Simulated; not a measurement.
System: CsSnI₃, space group Pm-3m (No. 221).

The given structure:
```yaml
crystal:
  lattice:
    - [6.20570, 0.00000, 0.00000]
    - [0.00000, 6.20570, 0.00000]
    - [0.00000, 0.00000, 6.20570]
  atoms:
    - { symbol: Cs, position: [0.00000, 0.00000, 0.00000] }
    - { symbol: Sn, position: [0.50000, 0.50000, 0.50000] }
    - { symbol: I, position: [0.00000, 0.50000, 0.50000] }
    - { symbol: I, position: [0.50000, 0.00000, 0.50000] }
    - { symbol: I, position: [0.50000, 0.50000, 0.00000] }
```

Computed with an electronic-structure code: deformation of a crystal at fixed volume, lengths along the axis scaled against those across it, fractional coordinates fixed, by plane-wave density functional theory with PAW datasets, free energies less that of the undisturbed cell, pressure positive in compression; scalar-relativistic. Level: PBE, no spin polarisation.

wave cutoff 420 eV; k mesh 6×6×6; occupations Gaussian; smearing width 0.03 eV; k shift (0, 0, 0) (mesh steps); start as given; path tetragonal; axis direction (0, 0, 1) (Cartesian unit vector).

What does the calculation give for the energy change, pressure and gap on the k mesh against relative axial ratio? The relative axial ratio takes the values 0.650, 0.707, 0.780, 0.850, 0.920, 0.960, 1.000, 1.050, 1.100, 1.200, 1.300, 1.414, 1.500.

The energy change is 1052 meV/atom at relative axial ratio 0.650 and 455 meV/atom at 1.500; the lowest computed point is at relative axial ratio 1.000 (0 meV/atom), and no other minimum shows. The pressure goes from 8.635 GPa at relative axial ratio 0.650 to 5.773 GPa at 1.500, not monotonically, with a low of 0.650 GPa at 1.000. The gap on the k mesh is closed at 8 of the 13 points and is largest, 0.314 eV, at 1.000.

```tsv
axial ratio relative to the start	energy change (meV/atom)	pressure (GPa)	gap on the k mesh (eV)
0.650	1052	8.635	0.000
0.707	603	5.468	0.000
0.780	287	2.869	0.000
0.850	115	1.751	0.000
0.920	28	0.934	0.017
0.960	6	0.720	0.198
1.000	0	0.650	0.314
1.050	8	0.746	0.080
1.100	30	0.977	0.171
1.200	102	1.766	0.000
1.300	200	3.036	0.000
1.414	339	4.583	0.000
1.500	455	5.773	0.000
```

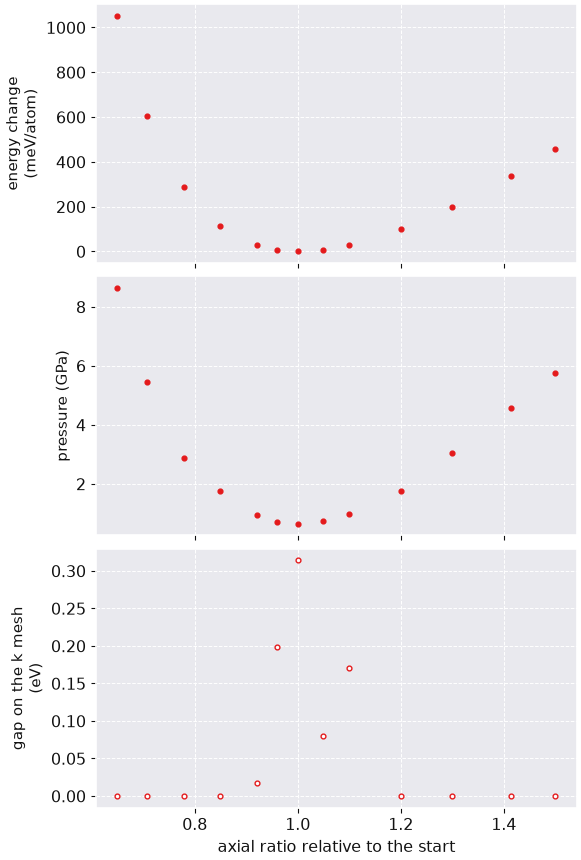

Note: gap closes along the scan on a mesh chosen for the insulator; narrow smearing for a metal; reference crystal is not relaxed.

Cost: 13 of the runs behind this (PBE single point; inputs of 5 atoms) took 22 to 32 s of wall time each (median 28 s), on one thread of Arm Neoverse V1. Launch command: `dft run input.yaml --threads 1 --pin off --max-ram 2560MiB --backend cpu --events-out ev --progress --plain --runs-dir out`. The hosts were shared, so the times are rough. The program was a development build.
